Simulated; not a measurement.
**BN (Qingsongite): what the settings do to the optical spectrum**

Settings are changed, step by step, from a base run on BN (Qingsongite).

Main program and level: unnamed code; DFT, PBE, plane-wave PAW, default files, scalar-relativistic, independent-particle optical response without local fields.

## 1. The structure

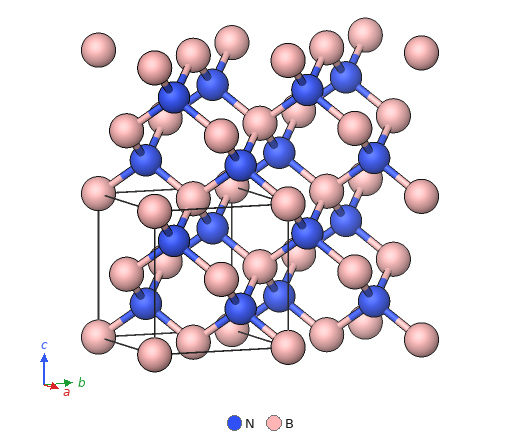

The cell as given, slightly off an axis (nitrogen blue, boron pink). 1×2×2 cells are drawn. This picture shows the conventional cell, with its axes. Bonds to atoms that aren't drawn are left out. Some periodic images of atoms are drawn too.

## 2. Spectrum

With the density converged, the vertical transitions are summed over the zone.

input.yaml reads:

```yaml
crystal:
  lattice:
    - [0.0, 1.8075, 1.8075]
    - [1.8075, 0.0, 1.8075]
    - [1.8075, 1.8075, 0.0]
  atoms:
    - { symbol: "N", position: [0.75, 0.75, 0.75] }
    - { symbol: B, position: [0.0, 0.0, 0.0] }
kpoints:
  mp_grid: { grid: [11, 11, 11] }
scf:
  occupations: { method: fixed }
hamiltonian:
  xc: pbe
  pseudopotentials: { kind: paw }
output:
  optics:
    e_range: [0, 14]
    de: 0.05
    sigma: 0.1
    nscf_kmesh: { grid: [12, 12, 12] }
    bands: { spectra_wanted_up_to: 14 }
```

Started as:

```
$ dft run input.yaml --threads 4 --pin off --max-ram 8192MiB --backend cpu --events-out ev --progress --plain --runs-dir out
```

Numbers of over 12 decimals in the logs are rounded to 6 here.

Output:

```text
[...]
Crystal: 2 atoms, lattice volume = 11.810 Å³
Basis set: ecut = 420 eV, 259 PW (Γ)
Bands: 8, of which v1, the nominal top of the filled ones, is band 4 counted from 1 (3 counted from 0)
[...]
Space group: F-43m (ITA 216), of the structure as read, at distance tolerance 2.3e-5 Å
k-points: 56 of 1331 (time reversal used)
[...]
preconditioner: auto → none  [insulator: Δε(μ)=4.578 eV  Ē_g=20.012 eV  n_scr=0 (ndim 8)  ℏωp=30.6 eV  f_vac=0.000  ε∞_Penn≈3.3]
[...]
SCF 1 converged in 7 iterations: F = -542.274911 eV  dr2 = 1.98e-12
[...]
SCF converged after 7 iterations
Free energy (F): -542.274911 eV
[...]
Fermi energy:    11.179540 eV
[...]
(head of the table of spectra)
# eps_inf(xx yy zz) = 4.708513 4.708513 4.708513
# eps_inf_bands = all
# eps_inf_summed_bands(xx yy zz) = 4.612233 4.612233 4.612233
# eps_inf_completed(xx yy zz) = 4.708513 4.708513 4.708513
# k_sum = mesh_cells
# eps2_relative_error = 0.0012
# eps_inf_relative_error = 0.0056
# f_sum_n_eff(xx yy zz) = 5.952418 5.952418 5.952418 of n_electrons = 8.000000
# f_sum_n_eff_momentum_only(xx yy zz) = 6.503576 6.503576 6.503576
# n_bands = 10
# n_bands_set_by = photon_energy
# valid_up_to_ev = 22.668995
# evaluated_top_ev = 48.550000
# all_electron_strengths = true
# band_completion = completed
# lanczos_steps = 5
# wanted_up_to_ev = 14.000000
# change_inside_cells = 0.0004 (estimated)
```

Elapsed: 10 s, on 4 threads of Intel Xeon at 2.50GHz (Skylake/Cascade Lake), shared host; peak memory 0.46 GiB.

Read-outs, printed or worked out from the files:

* electronic dielectric constant ε∞, mean over x, y and z (by symmetry where fewer were run): 4.709
* absorption onset, first axis (α over 10⁴ cm⁻¹, or the direct gap if that lies higher): 8.831 eV
* main peak of Im epsilon, first axis: 12.01 eV
* least direct gap on the mesh: 8.831 eV
* bands summed: 10
* spectra valid up to: 22.67 eV
* program's estimate of the k-sum error in Im epsilon: 0.12 %
* electrons in the f-sum: 5.952

The Im ε, any direction has structure finer than the step of the table below, so its rows give means over 1 eV, whole bins alone (the curve runs from 0 to 14 eV). Peaks (eV: height): 12.0: 18.2.

Im ε, any direction against photon energy; means over each step:

```
photon energy (eV)  Im ε, any direction
                 8                    0
                 9                 1.66
                10                 7.46
                11                 10.4
                12                 15.9
                13                 8.89
```

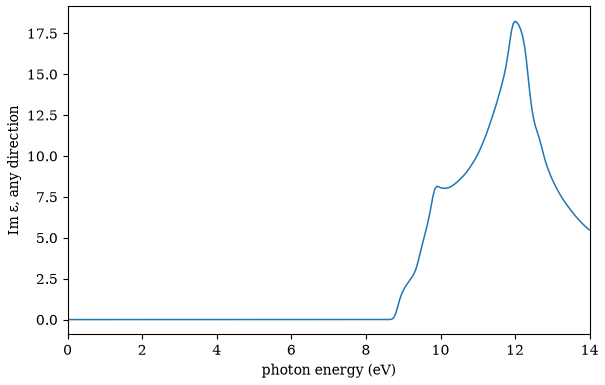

Im ε, any direction, plotted against photon energy.

## 3. Scissors of 0.4 eV

A scissors shift moves all empty bands up rigidly, as a cheap stand-in for the quasiparticle correction.

Changes to input.yaml since step 2:

```diff
@@ -20,2 +20,3 @@
     sigma: 0.1
+    scissors: 0.4
     nscf_kmesh: { grid: [12, 12, 12] }
```

Output:

```text
[...]
Crystal: 2 atoms, lattice volume = 11.810 Å³
Basis set: ecut = 420 eV, 259 PW (Γ)
Bands: 8, of which v1, the nominal top of the filled ones, is band 4 counted from 1 (3 counted from 0)
[...]
k-points: 56 of 1331 (time reversal used)
[...]
SCF 1 converged in 7 iterations: F = -542.274911 eV  dr2 = 1.98e-12
[...]
SCF converged after 7 iterations
Free energy (F): -542.274911 eV
[...]
Fermi energy:    11.179540 eV
[...]
(head of the table of spectra)
# eps_inf(xx yy zz) = 4.596452 4.596452 4.596452
# eps_inf_bands = all
# eps_inf_summed_bands(xx yy zz) = 4.501134 4.501134 4.501134
# eps_inf_completed(xx yy zz) = 4.596452 4.596452 4.596452
# k_sum = mesh_cells
# eps2_relative_error = 0.0012
# eps_inf_relative_error = 0.0056
# f_sum_n_eff(xx yy zz) = 5.952418 5.952418 5.952418 of n_electrons = 8.000000
# f_sum_n_eff_momentum_only(xx yy zz) = 6.503576 6.503576 6.503576
# n_bands = 10
# n_bands_set_by = photon_energy
# valid_up_to_ev = 23.068995
# evaluated_top_ev = 48.950000
# all_electron_strengths = true
# band_completion = completed
# lanczos_steps = 5
# wanted_up_to_ev = 14.000000
# change_inside_cells = 0.0004 (estimated)
```

Run time: 10 s. Hardware: 4 threads; peak memory 0.46 GiB; 17 s of CPU time.

This step gave:

| Item | Value |
| --- | --- |
| electronic dielectric constant ε∞, mean over x, y and z (by symmetry where fewer were run) | 4.596 |
| absorption onset, first axis (α over 10⁴ cm⁻¹, or the direct gap if that lies higher) | 9.231 eV |
| main peak of Im epsilon, first axis | 12.41 eV |
| least direct gap on the mesh | 9.231 eV |
| spectra valid up to | 23.07 eV |

The Im ε has structure finer than the step of the table below, so its rows give means over 1 eV, whole bins alone (the curve runs from 0 to 14 eV). Peaks (eV: height): base run 12.0: 18.2; scissors of 0.4 eV 12.4: 18.2.

The runs together. Im ε against photon energy; means over each step:

```
photon energy (eV)  base run  scissors of 0.4 eV
                 8         0                   0
                 9      1.66               0.443
                10      7.46                5.40
                11      10.4                8.93
                12      15.9                14.4
                13      8.89                12.2
```

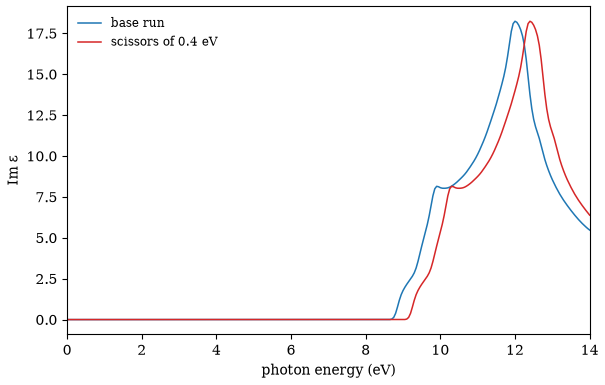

Im ε, plotted against photon energy.

ε∞ goes from 4.71 to 4.60, the least direct gap goes from 8.83 to 9.23 eV, the onset goes from 8.83 to 9.23 eV and the main peak goes from 12.0 to 12.4 eV, at about the same cost.

## 4. Scissors of 0.8 eV

Changes to input.yaml since step 3:

```diff
@@ -20,3 +20,3 @@
     sigma: 0.1
-    scissors: 0.4
+    scissors: 0.8
     nscf_kmesh: { grid: [12, 12, 12] }
```

Output:

```text
[...]
Crystal: 2 atoms, lattice volume = 11.810 Å³
Basis set: ecut = 420 eV, 259 PW (Γ)
Bands: 8, of which v1, the nominal top of the filled ones, is band 4 counted from 1 (3 counted from 0)
[...]
k-points: 56 of 1331 (time reversal used)
[...]
SCF 1 converged in 7 iterations: F = -542.274911 eV  dr2 = 1.98e-12
[...]
SCF converged after 7 iterations
Free energy (F): -542.274911 eV
[...]
Fermi energy:    11.179540 eV
[...]
(head of the table of spectra)
# eps_inf(xx yy zz) = 4.491294 4.491294 4.491294
# eps_inf_bands = all
# eps_inf_summed_bands(xx yy zz) = 4.396919 4.396919 4.396919
# eps_inf_completed(xx yy zz) = 4.491294 4.491294 4.491294
# k_sum = mesh_cells
# eps2_relative_error = 0.0012
# eps_inf_relative_error = 0.0056
# f_sum_n_eff(xx yy zz) = 5.952418 5.952418 5.952418 of n_electrons = 8.000000
# f_sum_n_eff_momentum_only(xx yy zz) = 6.503576 6.503576 6.503576
# n_bands = 10
# n_bands_set_by = photon_energy
# valid_up_to_ev = 23.468995
# evaluated_top_ev = 49.350000
# all_electron_strengths = true
# band_completion = completed
# lanczos_steps = 5
# wanted_up_to_ev = 14.000000
# change_inside_cells = 0.0004 (estimated)
```

Wall time 8.3 s (4 threads); peak memory 0.46 GiB; 16 s of CPU time.

Read-outs, printed or worked out from the files:

- electronic dielectric constant ε∞, mean over x, y and z (by symmetry where fewer were run): 4.491
- absorption onset, first axis (α over 10⁴ cm⁻¹, or the direct gap if that lies higher): 9.631 eV
- main peak of Im epsilon, first axis: 12.81 eV
- least direct gap on the mesh: 9.631 eV
- spectra valid up to: 23.47 eV

The Im ε has structure finer than the step of the table below, so its rows give means over 1 eV, whole bins alone (the curve runs from 0 to 14 eV). Peaks (eV: height): base run 12.0: 18.2; scissors of 0.8 eV 12.8: 18.2.

The runs together. Im ε against photon energy; means over each step:

```
photon energy (eV)  base run  scissors of 0.8 eV
                 8         0                   0
                 9      1.66             0.00109
                10      7.46                2.74
                11      10.4                8.14
                12      15.9                11.4
                13      8.89                15.4
```

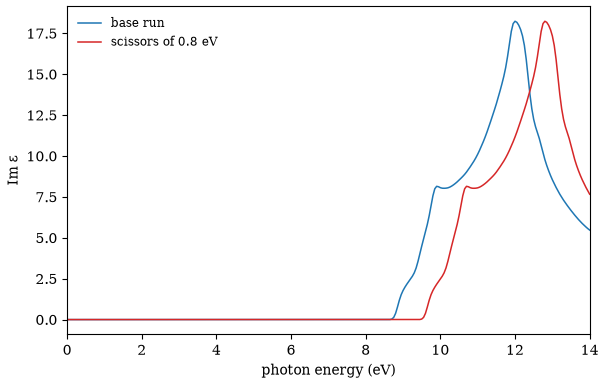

Im ε against photon energy.

ε∞ goes from 4.71 to 4.49, the least direct gap goes from 8.83 to 9.63 eV, the onset goes from 8.83 to 9.63 eV and the main peak goes from 12.0 to 12.8 eV, at about the same cost.

## 5. Scissors of 1.2 eV

The gap is opened by hand; the transitions move up and the static response falls.

Changes to input.yaml since step 4:

```diff
@@ -20,3 +20,3 @@
     sigma: 0.1
-    scissors: 0.8
+    scissors: 1.2
     nscf_kmesh: { grid: [12, 12, 12] }
```

Output:

```text
[...]
Crystal: 2 atoms, lattice volume = 11.810 Å³
Basis set: ecut = 420 eV, 259 PW (Γ)
Bands: 8, of which v1, the nominal top of the filled ones, is band 4 counted from 1 (3 counted from 0)
[...]
k-points: 56 of 1331 (time reversal used)
[...]
SCF 1 converged in 7 iterations: F = -542.274911 eV  dr2 = 1.98e-12
[...]
SCF converged after 7 iterations
Free energy (F): -542.274911 eV
[...]
Fermi energy:    11.179540 eV
[...]
(head of the table of spectra)
# eps_inf(xx yy zz) = 4.392402 4.392402 4.392402
# eps_inf_bands = all
# eps_inf_summed_bands(xx yy zz) = 4.298949 4.298949 4.298949
# eps_inf_completed(xx yy zz) = 4.392402 4.392402 4.392402
# k_sum = mesh_cells
# eps2_relative_error = 0.0012
# eps_inf_relative_error = 0.0056
# f_sum_n_eff(xx yy zz) = 5.952418 5.952418 5.952418 of n_electrons = 8.000000
# f_sum_n_eff_momentum_only(xx yy zz) = 6.503576 6.503576 6.503576
# n_bands = 10
# n_bands_set_by = photon_energy
# valid_up_to_ev = 23.868995
# evaluated_top_ev = 49.750000
# all_electron_strengths = true
# band_completion = completed
# lanczos_steps = 5
# wanted_up_to_ev = 14.000000
# change_inside_cells = 0.0004 (estimated)
```

Run time: 9.1 s. Hardware: 4 threads; peak memory 0.46 GiB; 16 s of CPU time.

Read-outs, printed or worked out from the files:

| Property | Result |
| --- | --- |
| electronic dielectric constant ε∞, mean over x, y and z (by symmetry where fewer were run) | 4.392 |
| absorption onset, first axis (α over 10⁴ cm⁻¹, or the direct gap if that lies higher) | 10.03 eV |
| main peak of Im epsilon, first axis | 13.21 eV |
| least direct gap on the mesh | 10.03 eV |
| spectra valid up to | 23.87 eV |

The Im ε has structure finer than the step of the table below, so its rows give means over 1 eV, whole bins alone (the curve runs from 0 to 14 eV). Peaks (eV: height): base run 12.0: 18.2; scissors of 1.2 eV 13.2: 18.2.

The runs together. Table of Im ε by photon energy; means over each step:

```
photon energy (eV)  base run  scissors of 1.2 eV
                 8         0                   0
                 9      1.66                   0
                10      7.46               0.941
                11      10.4                6.51
                12      15.9                9.55
                13      8.89                15.6
```

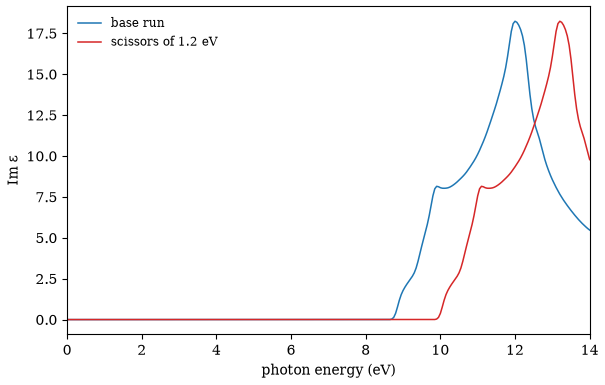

Im ε, plotted against photon energy.

ε∞ goes from 4.71 to 4.39, the least direct gap goes from 8.83 to 10.0 eV and the onset goes from 8.83 to 10.0 eV, at about the same cost.

## 6. Scissors of 1.6 eV

Changes to input.yaml since step 5:

```diff
@@ -20,3 +20,3 @@
     sigma: 0.1
-    scissors: 1.2
+    scissors: 1.6
     nscf_kmesh: { grid: [12, 12, 12] }
```

Output:

```text
[...]
Crystal: 2 atoms, lattice volume = 11.810 Å³
Basis set: ecut = 420 eV, 259 PW (Γ)
Bands: 8, of which v1, the nominal top of the filled ones, is band 4 counted from 1 (3 counted from 0)
[...]
k-points: 56 of 1331 (time reversal used)
[...]
SCF 1 converged in 7 iterations: F = -542.274911 eV  dr2 = 1.98e-12
[...]
SCF converged after 7 iterations
Free energy (F): -542.274911 eV
[...]
Fermi energy:    11.179540 eV
[...]
(head of the table of spectra)
# eps_inf(xx yy zz) = 4.299216 4.299216 4.299216
# eps_inf_bands = all
# eps_inf_summed_bands(xx yy zz) = 4.206665 4.206665 4.206665
# eps_inf_completed(xx yy zz) = 4.299216 4.299216 4.299216
# k_sum = mesh_cells
# eps2_relative_error = 0.0012
# eps_inf_relative_error = 0.0056
# f_sum_n_eff(xx yy zz) = 5.952418 5.952418 5.952418 of n_electrons = 8.000000
# f_sum_n_eff_momentum_only(xx yy zz) = 6.503576 6.503576 6.503576
# n_bands = 10
# n_bands_set_by = photon_energy
# valid_up_to_ev = 24.268995
# evaluated_top_ev = 50.150000
# all_electron_strengths = true
# band_completion = completed
# lanczos_steps = 5
# wanted_up_to_ev = 14.000000
# change_inside_cells = 0.0004 (estimated)
```

Wall time 9.6 s (4 threads); peak memory 0.46 GiB.

This step gave:

* electronic dielectric constant ε∞, mean over x, y and z (by symmetry where fewer were run): 4.299
* absorption onset, first axis (α over 10⁴ cm⁻¹, or the direct gap if that lies higher): 10.43 eV
* main peak of Im epsilon, first axis: 13.61 eV
* least direct gap on the mesh: 10.43 eV
* spectra valid up to: 24.27 eV

The Im ε has structure finer than the step of the table below, so its rows give means over 1 eV, whole bins alone (the curve runs from 0 to 14 eV). Peaks (eV: height): base run 12.0: 18.2; scissors of 1.6 eV 13.6: 18.2.

The runs together. Im ε against photon energy; means over each step:

```
photon energy (eV)  base run  scissors of 1.6 eV
                 8         0                   0
                 9      1.66                   0
                10      7.46              0.0954
                11      10.4                4.13
                12      15.9                8.52
                13      8.89                12.8
```

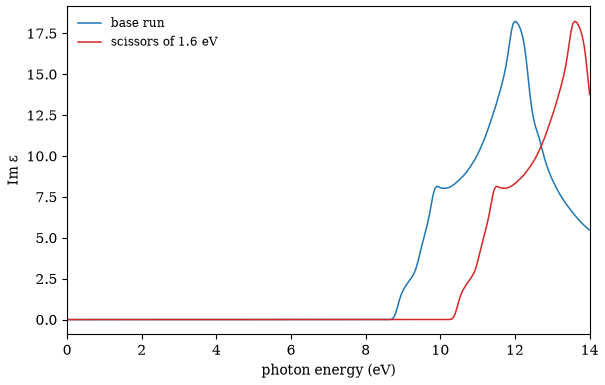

Im ε, plotted against photon energy.

ε∞ goes from 4.71 to 4.30, the least direct gap goes from 8.83 to 10.4 eV and the onset goes from 8.83 to 10.4 eV, at about the same cost.

## 7. Scissors of 2 eV

Changes to input.yaml since step 6:

```diff
@@ -20,3 +20,3 @@
     sigma: 0.1
-    scissors: 1.6
+    scissors: 2.0
     nscf_kmesh: { grid: [12, 12, 12] }
```

Output:

```text
[...]
Crystal: 2 atoms, lattice volume = 11.810 Å³
Basis set: ecut = 420 eV, 259 PW (Γ)
Bands: 8, of which v1, the nominal top of the filled ones, is band 4 counted from 1 (3 counted from 0)
[...]
k-points: 56 of 1331 (time reversal used)
[...]
SCF 1 converged in 7 iterations: F = -542.274911 eV  dr2 = 1.98e-12
[...]
SCF converged after 7 iterations
Free energy (F): -542.274911 eV
[...]
Fermi energy:    11.179540 eV
[...]
(head of the table of spectra)
# eps_inf(xx yy zz) = 4.211422 4.211422 4.211422
# eps_inf_bands = all
# eps_inf_summed_bands(xx yy zz) = 4.073239 4.073239 4.073239
# eps_inf_completed(xx yy zz) = 4.211422 4.211422 4.211422
# k_sum = mesh_cells
# eps2_relative_error = 0.0012
# eps_inf_relative_error = 0.0059
# f_sum_n_eff(xx yy zz) = 5.582354 5.582354 5.582354 of n_electrons = 8.000000
# f_sum_n_eff_momentum_only(xx yy zz) = 6.235010 6.235010 6.235010
# n_bands = 9
# n_bands_set_by = photon_energy
# valid_up_to_ev = 22.241312
# evaluated_top_ev = 47.450000
# all_electron_strengths = true
# band_completion = completed
# lanczos_steps = 6
# wanted_up_to_ev = 14.000000
# change_inside_cells = 0.0006 (estimated)
```

Run time: 8.2 s. Hardware: 4 threads; peak memory 0.45 GiB.

This step gave:

| Item | Value |
| --- | --- |
| electronic dielectric constant ε∞, mean over x, y and z (by symmetry where fewer were run) | 4.211 |
| absorption onset, first axis (α over 10⁴ cm⁻¹, or the direct gap if that lies higher) | 10.83 eV |
| least direct gap on the mesh | 10.83 eV |
| bands summed | 9 |
| spectra valid up to | 22.24 eV |
| electrons in the f-sum | 5.582 |

The Im ε has structure finer than the step of the table below, so its rows give means over 1 eV, whole bins alone (the curve runs from 0 to 14 eV). Peaks (eV: height): base run 12.0: 18.2.

The runs together. Im ε against photon energy; means over each step:

```
photon energy (eV)  base run  scissors of 2 eV
                 8         0                 0
                 9      1.66                 0
                10      7.46                 0
                11      10.4              1.66
                12      15.9              7.46
                13      8.89              10.4
```

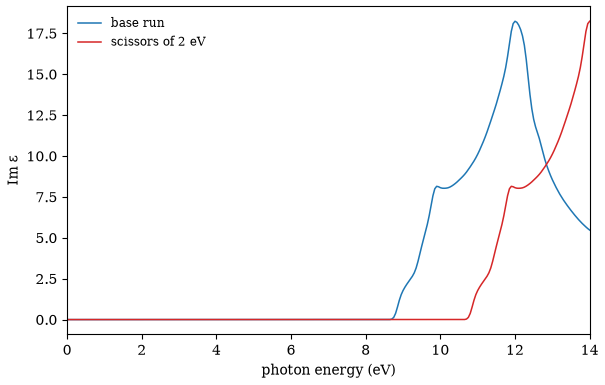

Im ε, plotted against photon energy.

ε∞ goes from 4.71 to 4.21, the least direct gap goes from 8.83 to 10.8 eV and the onset goes from 8.83 to 10.8 eV, at about the same cost.

## 8. Cost and result

Times are for 4 threads of Intel Xeon at 2.50GHz (Skylake/Cascade Lake), shared host. Results by setting:

```
no.                 run  electronic dielectric constant ε∞, mean over x, y and z (by symmetry where fewer were run)  absorption onset, first axis (α over 10⁴ cm⁻¹, or the direct gap if that lies higher) (eV)   time  memory (GiB)
  1            spectrum                                                                                       4.709                                                                                       8.831   10 s          0.46
  2  scissors of 0.4 eV                                                                                       4.596                                                                                       9.231   10 s          0.46
  3  scissors of 0.8 eV                                                                                       4.491                                                                                       9.631  8.3 s          0.46
  4  scissors of 1.2 eV                                                                                       4.392                                                                                       10.03  9.1 s          0.46
  5  scissors of 1.6 eV                                                                                       4.299                                                                                       10.43  9.6 s          0.46
  6    scissors of 2 eV                                                                                       4.211                                                                                       10.83  8.2 s          0.45
```

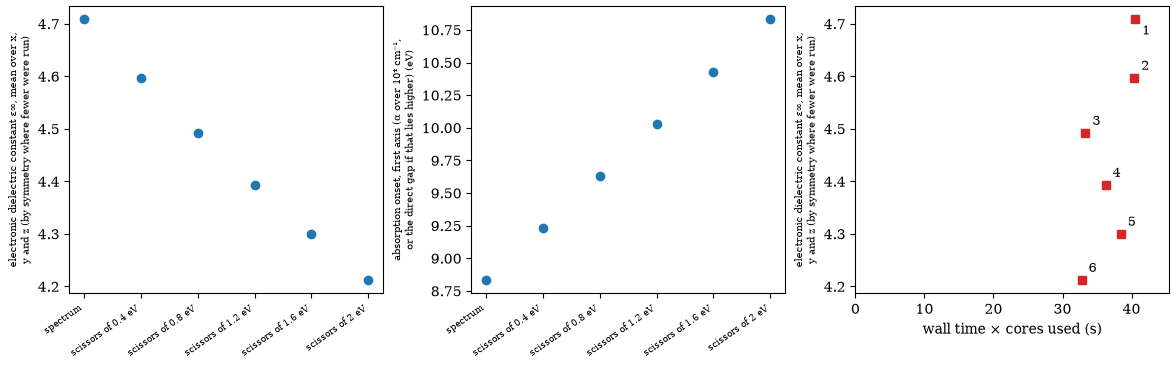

The series as plots; the last panel sets the first result against cost, with the runs numbered as in the table.

## 9. Results

```json
{"electronic dielectric constant ε∞, mean over x, y and z (by symmetry where fewer were run) (independent particles)": "4.71", "absorption onset, first axis (α over 10⁴ cm⁻¹, or the direct gap if that lies higher)": "8.83 eV", "main peak of Im epsilon, first axis": "12.0 eV"}
```

What this shows: ε∞ moves most in “scissors of 2 eV” (-11 %), “scissors of 1.6 eV” (-9 %) and “scissors of 1.2 eV” (-7 %). Lines 0.1 eV wide carry a tail of absorption under the direct gap, past the threshold already at 8.72 eV. Across the runs of step 8 the electronic dielectric constant ε∞, mean over x, y and z (by symmetry where fewer were run) runs from 4.21 (scissors of 2 eV) to 4.71 (spectrum). Excitons and phonon-assisted transitions are missing, and so are local fields; PBE gaps are as a rule too small, which pulls the onset down and ε∞ up. In the base run ε includes the program's bounded estimate of what the bands above those summed add.

[Logs are printed without paths, hosts, clocks, repeated set-up lines and the standing remarks that a program may print on its own settings, such as how far it seeks lower states.]

[Hosts, paths, dates, database ids (printed as entryN), source tags and the programs' standing remarks are cut or masked in the printed files.]
